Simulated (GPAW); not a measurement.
**PbS (Galena): what the settings do to the optical spectrum**

Aim: to see which settings the spectrum of PbS (Galena) depends on, and what each costs. The cell comes from an older database entry, whose edges can differ from later determinations, mostly by under a per cent.

Calculated with GPAW 26.7.0; DFT, LDA, plane-wave PAW (GPAW data sets), scalar-relativistic, RPA, optical limit.

The database entry behind the starting cell differs from later determinations by our own check (about 0.1 % short), so it need not match the best structure at ambient conditions.

## (1) The starting structure

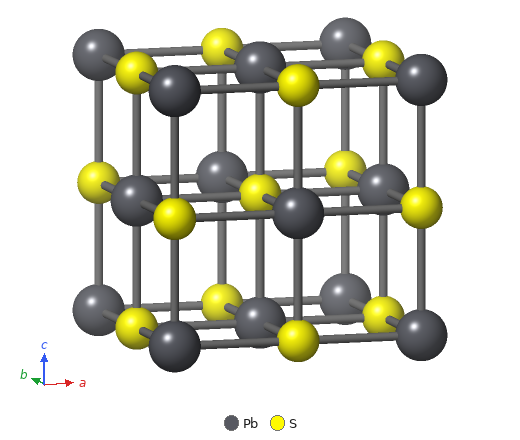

The cell as given, slightly off an axis (lead dark grey, sulfur yellow). This picture shows the conventional cell, with its axes. Some periodic images of atoms are drawn too.

## (2) Ground state

First the ground state: is it a metal or has it a gap?

This step: DFT, LDA, plane-wave PAW (GPAW data sets), scalar-relativistic, ground state (GPAW 26.7.0).

gs.py reads:

```python
from ase import Atoms
from ase.dft.bandgap import bandgap
from gpaw import GPAW, PW, FermiDirac

atoms = Atoms(['Pb', 'S'],
              cell=[[0.000000000000, 2.965750000000, 2.965750000000],
                    [2.965750000000, 0.000000000000, 2.965750000000],
                    [2.965750000000, 2.965750000000, 0.000000000000]],
              scaled_positions=[[0.000000000000, 0.000000000000, 0.000000000000],
                                [0.500000000000, 0.500000000000, 0.500000000000]],
              pbc=[True, True, True])
atoms.calc = GPAW(mode=PW(500), xc='LDA', kpts={'size': (7, 7, 7), 'gamma': True},
                  occupations=FermiDirac(0.05), maxiter=150, txt='gs.txt')
print('energy (eV)', atoms.get_potential_energy())
print('Fermi level (eV)', atoms.calc.get_fermi_level())
print('valence electrons', atoms.calc.get_number_of_electrons())
print('gap (eV)', bandgap(atoms.calc, output=None)[0])
print('direct gap (eV)', bandgap(atoms.calc, direct=True, output=None)[0])
atoms.calc.write('gs.gpw')
```

Launch:

```
$ OMP_NUM_THREADS=1 python gs.py
```

Numbers of over 12 decimals in the logs are rounded to 6 here.

Log:

```text
__  _  _
 | _ |_)|_||  |
 |__||  | ||/\| - 26.7.0

Versions:
  Python: 3.12.14
  ASE:    3.29.0
  Numpy:  2.5.5
  Scipy:  1.18.1
  Libxc:  7.0.0

Input parameters:
  mode=PW(ecut=500.0),
  kpts=MonkhorstPack(size=(7, 7, 7), gamma=True),
  maxiter=150,
  occupations=Occupations(name='fermi-dirac', width=0.05, fixmagmom=False),
  xc=XC(name='LDA')

Diagonalizing LCAO Hamiltonian
Converting LCAO to pw mode

[...]
|          2 |       -10.803 |     2.000 |
|          3 |       -10.801 |     2.000 |
[...]
|         11 |        10.959 |     0.000 |
|         12 |        10.959 |     0.000 |

Gap: 0.867 eV
Transition (v -> c):
  (s=0, k=19, n=9, [0.43, 0.43, 0.43]) -> (s=0, k=19, n=10, [0.43, 0.43, 0.43])
No difference between direct/indirect transitions

--- standard output ---
energy (eV) -10.230552
Fermi level (eV) 6.061200
valence electrons 20.0
gap (eV) 0.867465
direct gap (eV) 0.867465
[key lines of the parts left out:]
Converged in 8 steps
Free energy:     -10.230556
dipole moment: (-25.169527, -25.169527, -25.169527)  # |e|*Ang
```

Run time: 8.2 s. Hardware: 1 thread of Arm Neoverse V1, shared host; peak memory 0.14 GiB.

This step gave:

| Item | Value |
| --- | --- |
| energy | -10.23 eV |
| Fermi energy | 6.061 eV |
| gap on the k-mesh | 0.8675 eV |
| direct gap on the mesh | 0.8675 eV |
| electrons | 20 |

There is a gap, 0.87 eV on this mesh (points off the mesh can give less), so no carriers' term is needed.

## (3) Bands for the response

The response needs many more empty bands than the density does.

This step: DFT, LDA, plane-wave PAW (GPAW data sets), scalar-relativistic, bands at fixed density (GPAW 26.7.0).

nscf.py reads:

```python
from ase.dft.bandgap import bandgap
from gpaw import GPAW, FermiDirac

calc = GPAW('gs.gpw').fixed_density(kpts={'size': (16, 16, 16), 'gamma': True}, nbands=43, convergence={'bands': 37},
                                    occupations=FermiDirac(0.001), txt='nscf.txt')
print('gap (eV)', bandgap(calc, output=None)[0])
print('direct gap (eV)', bandgap(calc, direct=True, output=None)[0])
print('top band over the Fermi level (eV)', min(calc.get_eigenvalues(kpt=k)[36] for k in range(len(calc.get_ibz_k_points()))) - calc.get_fermi_level())
calc.write('full.gpw', mode='all')
```

Launch:

```
$ OMP_NUM_THREADS=1 python nscf.py
```

Log:

```text
Diagonalizing LCAO Hamiltonian
Converting LCAO to pw mode
convergence criteria:
- Maximum integral of absolute [eigenst]ate change: 4e-08 eV^2 / valence electron
maximum number of iterations: 150

SCF iterations
|iter     |      energy | eigst |  dens |
|iter:   1||             | +3.63 |       |
|iter:   2||             | +2.22 |       |
|iter:   3||             | +1.32 |       |
[...]
|iter:  16||             | -6.80 |       |
|iter:  17||             | -7.30 |       |
|iter:  18||             | -7.82c|       |
SCF steps: 18
  __  _  _
 | _ |_)|_||  |
 |__||  | ||/\| - 26.7.0

Versions:
  Python: 3.12.14
  ASE:    3.29.0
  Numpy:  2.5.5
  Scipy:  1.18.1
  Libxc:  7.0.0

Input parameters:
  mode=PW(ecut=500.0),
  convergence={'bands': 37},
  gpts=array([24, 24, 24]),
  kpts=MonkhorstPack(size=(16, 16, 16), gamma=True),
  maxiter=150,
  nbands=43,
  occupations=Occupations(name='fermi-dirac', width=0.001, fixmagmom=False),
  parallel={},
  xc=XC(name='LDA')

--- standard output ---
gap (eV) 0.187017
direct gap (eV) 0.187017
top band over the Fermi level (eV) 29.012188
```

The job ended after 4.9 min (1 thread; peak memory 0.32 GiB).

This step gave:

- gap on the k-mesh: 0.1870 eV
- direct gap on the mesh: 0.1870 eV

## (4) Dielectric function, RPA

Local fields let the induced charge screen the field inside the cell, which as a rule lowers ε, most along directions where the density is uneven.

This step: DFT, LDA, plane-wave PAW (GPAW data sets), scalar-relativistic, RPA, optical limit (GPAW 26.7.0).

df.py reads:

```python
from gpaw.response.df import DielectricFunction

df = DielectricFunction('full.gpw', frequencies={'type': 'nonlinear', 'domega0': 0.03, 'omega2': 8},
                        ecut=80,
                        eta=0.1,
                        nbands=37,
                        txt='df.txt')
for direction in ['x']:
    df.get_dielectric_function(xc='RPA', direction=direction, filename=f'df_{direction}.csv')
```

Launch:

```
$ OMP_NUM_THREADS=1 python df.py
```

Log:

```text
Using integrator: PointIntegrator
NonLinearFrequencyDescriptor(from 0.000 to 49.845 eV, 465 points)
Nonperiodic BCs:  [False False False]
Using integrator: PointIntegrator
NonLinearFrequencyDescriptor(from 0.000 to 49.845 eV, 465 points)
Nonperiodic BCs:  [False False False]

Calculating chi0 body with:
    Ground state adapter containing:
    Number of spins: 1
    Number of kpoints: 4096
    Number of irreducible kpoints: 145
    Number of completely occupied states: 10
    Number of partially occupied states: 10

    Linear response parametrization:
    q_c: [0.0, 0.0, 0.0]
[...]
Calculating chi0 optical extensions with:
    Ground state adapter containing:
    Number of spins: 1
    Number of kpoints: 4096
    Number of irreducible kpoints: 145
    Number of completely occupied states: 10
    Number of partially occupied states: 10

    Linear response parametrization:
    Number of frequency points: 465
    Planewave cutoff: 80.0
    Number of bands: 37
    Number of planewaves: 65
    Broadening (eta): 0.1
Integrating chi0 head and wings.

Symmetries of q_c:
    Direct symmetries (Uq -> q): 48
    Indirect symmetries (TUq -> q): 0
In total 48 allowed symmetries.

145 groups of equivalent kpoints. 96.4599609375% reduction.

Integral kind: spectral function wings
```

Wall time 33 s (1 thread); peak memory 0.32 GiB.

Read-outs, printed or worked out from the files:

```
electronic dielectric constant ε∞, mean over x, y and z (by symmetry where fewer were run) : 23.59
centre of weight of the strongest loss peak in the window                                  : 15.38 eV
```

The Im ε, E ∥ x has structure finer than the step of the table below, so its rows give means over 2 eV, whole bins alone (the curve runs from 0 to 25.0 eV). Peaks (eV: height): 0.2: 5.63, 2.9: 34.3.

Sum at mesh points, not converged in k; values under the direct gap are tails of Lorentzian lines. Im ε, E ∥ x against photon energy; means over each step:

```csv
photon energy (eV),"Im ε, E ∥ x"
2,16.7
4,12.5
6,3.14
8,2.27
10,1.66
12,1.25
14,0.687
16,0.340
18,0.485
20,0.615
22,0.374
```

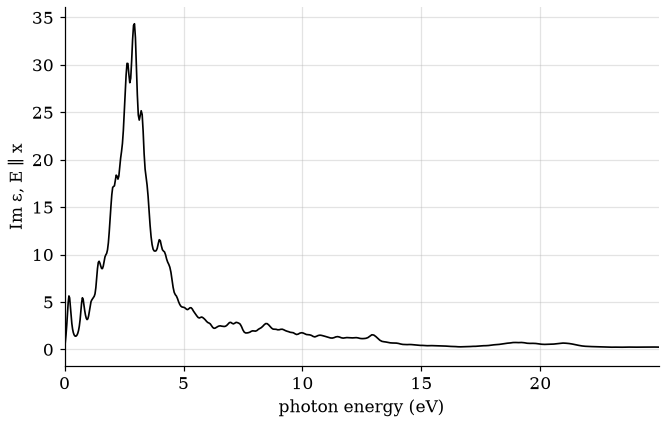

Im ε, E ∥ x, plotted against photon energy.

## (5) Broadening, 0.02 eV

Only the lines' width or shape changes, not the transitions.

Edit df.py of step 4 so:

```diff
@@ -4,3 +4,3 @@
                         ecut=80,
-                        eta=0.1,
+                        eta=0.02,
                         nbands=37,
```

Launch:

```
$ OMP_NUM_THREADS=1 python df.py
```

Log:

```text
Using integrator: PointIntegrator
NonLinearFrequencyDescriptor(from 0.000 to 49.845 eV, 465 points)
Nonperiodic BCs:  [False False False]
Using integrator: PointIntegrator
NonLinearFrequencyDescriptor(from 0.000 to 49.845 eV, 465 points)
Nonperiodic BCs:  [False False False]

Calculating chi0 body with:
    Ground state adapter containing:
    Number of spins: 1
    Number of kpoints: 4096
    Number of irreducible kpoints: 145
    Number of completely occupied states: 10
    Number of partially occupied states: 10

    Linear response parametrization:
    q_c: [0.0, 0.0, 0.0]
[...]
Calculating chi0 optical extensions with:
    Ground state adapter containing:
    Number of spins: 1
    Number of kpoints: 4096
    Number of irreducible kpoints: 145
    Number of completely occupied states: 10
    Number of partially occupied states: 10

    Linear response parametrization:
    Number of frequency points: 465
    Planewave cutoff: 80.0
    Number of bands: 37
    Number of planewaves: 65
    Broadening (eta): 0.02
Integrating chi0 head and wings.

Symmetries of q_c:
    Direct symmetries (Uq -> q): 48
    Indirect symmetries (TUq -> q): 0
In total 48 allowed symmetries.

145 groups of equivalent kpoints. 96.4599609375% reduction.

Integral kind: spectral function wings
```

Wall time 32 s (1 thread); peak memory 0.32 GiB.

Numbers from this step:

```
electronic dielectric constant ε∞, mean over x, y and z (by symmetry where fewer were run) : 25.04
centre of weight of the strongest loss peak in the window                                  : 15.39 eV
```

The Im ε has structure finer than the step of the table below, so its rows give means over 1 eV, whole bins alone (the curve runs from 0 to 25.0 eV). Peaks (eV: height): base run 0.2: 5.63, 2.9: 34.3; broadening, 0.02 eV 0.2: 21.2, 0.7: 16.8, 2.0: 27.2, 2.2: 28.9, 2.6: 42.4, 2.9: 47.8, 3.3: 36.3.

The runs together. The Im ε by photon energy; means over each step:

| photon energy (eV) | base run | broadening, 0.02 eV |
| --- | --- | --- |
| 1 | 4.91 | 4.91 |
| 2 | 15.0 | 14.8 |
| 3 | 26.6 | 29.3 |
| 4 | 10.7 | 10.5 |
| 5 | 4.83 | 4.47 |
| 6 | 2.89 | 2.71 |
| 7 | 2.61 | 2.65 |
| 8 | 2.07 | 1.97 |
| 9 | 2.14 | 2.15 |
| 10 | 1.62 | 1.59 |
| 11 | 1.34 | 1.33 |
| 12 | 1.22 | 1.21 |
| 13 | 1.17 | 1.20 |
| 14 | 0.617 | 0.586 |
| 15 | 0.432 | 0.413 |
| 16 | 0.343 | 0.327 |
| 17 | 0.301 | 0.277 |
| 18 | 0.467 | 0.458 |
| 19 | 0.690 | 0.712 |
| 20 | 0.576 | 0.571 |
| 21 | 0.598 | 0.621 |
| 22 | 0.331 | 0.316 |
| 23 | 0.238 | 0.227 |
| 24 | 0.237 | 0.233 |

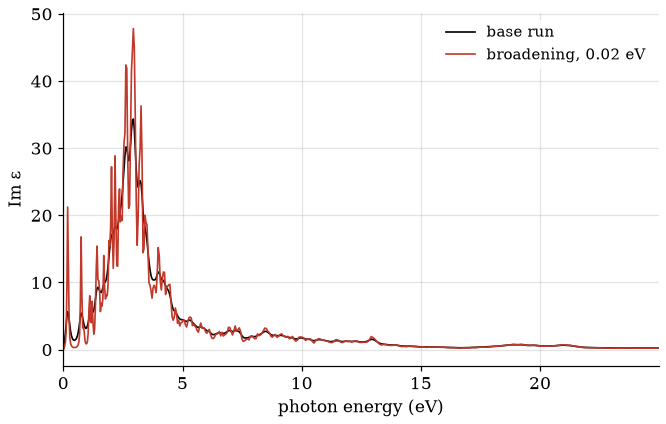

Im ε against photon energy.

ε∞ goes from 23.6 to 25.0 and the centre of weight of the strongest loss peak stays at 15.4 eV, at about the same cost with the bands' step included (this step alone took 32 s, against 33 s).

## (6) What came out

| Quantity | Value |
| --- | --- |
| electronic dielectric constant ε∞, mean over x, y and z (by symmetry where fewer were run) (RPA) | 23.6 |
| centre of weight of the strongest loss peak in the window, first axis | 15.4 eV |

ε∞ moves in “broadening, 0.02 eV” (+6 %). On the mesh the gap is 0.19 eV and the least direct gap 0.19 eV. Excitons and phonon-assisted transitions are missing; LDA gaps are as a rule too small, which pulls the onset down and ε∞ up, while the missing spin-orbit coupling works the other way with such heavy atoms. Spin-orbit coupling is left out although heavy atoms are present. The gap is small and seen on the mesh alone; bands may touch between the points, and no carriers' term was added. In the base run the sum runs over mesh points 0.11 Å⁻¹ apart with no interpolation, so peaks are partly noise of the mesh; over so small a direct gap single mesh points weigh heavily, so ε∞, n and their changes from run to run can be far off.

[Machine, clock and banner lines and Python warnings are left out of the logs.]

[Logs are printed without paths, hosts, clocks, repeated set-up lines and the standing remarks that a program may print on its own settings, such as how far it seeks lower states.]

[Hosts, paths, dates, database ids (printed as entryN), source tags and the programs' standing remarks are cut or masked in the printed files.]
